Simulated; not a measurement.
**Single-point calculation of SbH3**

- system: SbH3
- method: RKS wB97M-V/def2-TZVPPD

The input adds 3 ghost centres (basis functions without nuclei or electrons, not drawn) at the places of a partner molecule, so the energy is that in the basis of the pair. The geometry: rigid move from PBE0-D4/def2-TZVP.

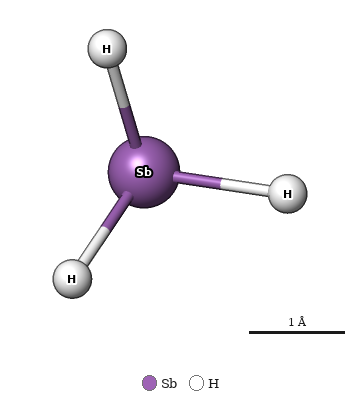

The structure (ball-and-stick view, seen on its broad side). Sticks mark near contacts. Bond lengths as drawn: H–Sb 1.71 Å.

## The input
```yaml
crystal:
  periodic: [false, false, false]
  atoms:
    - {symbol: Sb, position_ang: [-0.087248, 0.037373, 1.275947]}
    - {symbol: H, position_ang: [-0.391689, -1.300598, 2.289489]}
    - {symbol: H, position_ang: [-1.209691, 1.005257, 2.119451]}
    - {symbol: H, position_ang: [1.199114, 0.564303, 2.263691]}
basis:
  gaussian:
    orbitals: "def2-TZVPPD.json"
    ghost_atoms:
      - {symbol: Te, position_ang: [0.279759, 0.494765, -2.435011]}
      - {symbol: H, position_ang: [-0.094206, -1.102469, -2.222086]}
      - {symbol: H, position_ang: [0.352402, 0.270881, -4.079918]}
hamiltonian: {xc: {name: wB97M-V}}
```

Command:
```bash
dft run in.yaml --threads 4 --pin off --events-out ev --progress --plain --max-ram 9574MiB
```

## Output
```
Functional definition: wB97M-V
  name "wB97M-V"
  cite "Mardirossian & Head-Gordon, J. Chem. Phys. 144, 214110 (2016) doi:10.1063/1.4952647"
  cite "Becke, J. Chem. Phys. 107, 8554 (1997) doi:10.1063/1.475007"
  cite "Vydrov & Van Voorhis, J. Chem. Phys. 133, 244103 (2010) doi:10.1063/1.3521275"
  # Of w^i u^j: cxij and so on, Table III.
  parameter omega = 0.3/bohr
  parameter cx = 0.15
  parameter cx01 = 1.007
  parameter cx10 = 0.259
  parameter css00 = 0.443
  parameter css04 = -1.437
  parameter css10 = -4.535
  parameter css20 = -3.390
  parameter css43 = 4.278
  parameter cos00 = 1.000
  parameter cos10 = 1.358
  parameter cos20 = 2.924
  parameter cos21 = -8.812
  parameter cos60 = -1.390
  parameter cos61 = 9.142
  parameter b = 6.0
  parameter c = 0.01
  gx(w, u) = 1 - cx + cx01*u + cx10*w
  gss(w, u) = css00 + css04*u^4 + css10*w + css20*w^2 + css43*w^4*u^3
  gos(w, u) = cos00 + cos10*w + (cos20 + cos21*u)*w^2 + (cos60 + cos61*u)*w^6
  exchange = spin_sum(e_x_unif_sr(omega)*gx(b97_w, b97_u_x)) + cx*exact_x_sr(omega) + exact_x_lr(omega)
  correlation = spin_sum(e_c_pw_mod_same_spin*gss(b97_w, b97_u_same))
      + integral(e_c_pw_mod_opposite_spin*gos(b97_w_opposite, b97_u_opposite)) + vv10(b, c)
1074 factors; their error is unknown
316 factors; integrals over basis functions are off by at most 3.5e-5 eV
mean field evaluation 1: about -6584.2574 eV, gradient 5.2e0 eV
mean field evaluation 2: about -6584.3678 eV, gradient 1.5e0 eV
mean field evaluation 4: about -6584.3800 eV, gradient 1.2e-1 eV
mean field evaluation 8: about -6584.4758 eV, gradient 5.2e-2 eV
mean field -6584.47579380 eV, -241.9750223041 hartree, gradient 6.5e-5 eV, S^2 0.000000; 0 other end points of the search recorded, 0 dependent functions left out
reference -6584.47585072 eV, -241.9750243958 hartree; 13, 13 occupied and 187, 187 virtual orbitals, 1074 factors
Total energy: -6584.47585072 eV, -241.9750243958 hartree
```

## Summary

- outcome: converged
- total energy: −6584.4759 eV
- SCF solution under orbital rotations: stable
- hardware: 4 threads of AMD EPYC, 15 GiB of memory available, shared host
- wall time: 1.4 s (CPU time 5.3 s)
- peak memory: 0.44 GiB
